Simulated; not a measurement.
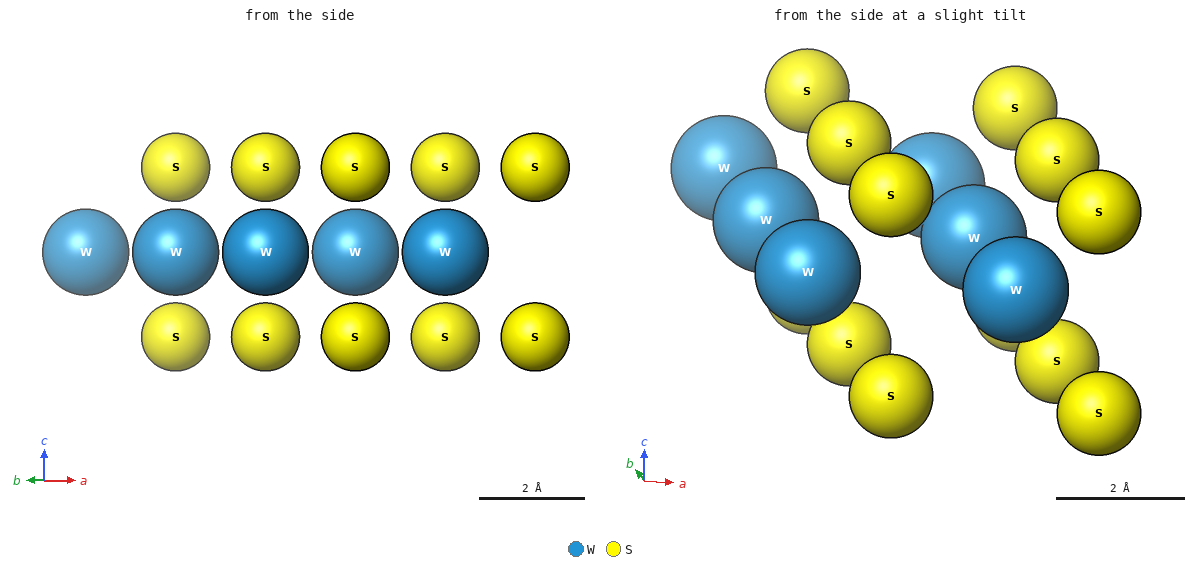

A spheres-only picture of a periodic sheet, seen from the side and from the side at a slight tilt. The surface normal points up in side views; the vacuum is left out. 2×3 cells are drawn in the plane, with atoms at the edges repeated.

The cell holds 1 W, 2 S.

Q: Give the termination of both faces.

A: The top face ends in S, the bottom face in S. The two faces are alike.

Q: Give the thickness from the bottom atom to the top atom.

A: About 3.2 Å from the lowest to the highest atom.

Q: Give the sequence of planes from the top.

A: Three planes: S / W / S.

It goes back to a structure listed in the Materials Project. The cell was then strained or its atoms displaced on purpose. An electronic-structure calculation with the program was run on it.

At this level of theory the run's own cell isn't at rest (stretched, at -8 GPa and forces up to 2.3 eV/Å), so its distances can differ from those at equilibrium, the more so the softer the solid.

Time and hardware: the PBEsol single point behind this (3 atoms in its input) took 5 s of wall time on one thread of Intel Xeon 6975P-C (Granite Rapids), with a peak memory of 0.46 GiB. The host was shared with other jobs. The program was a development build.
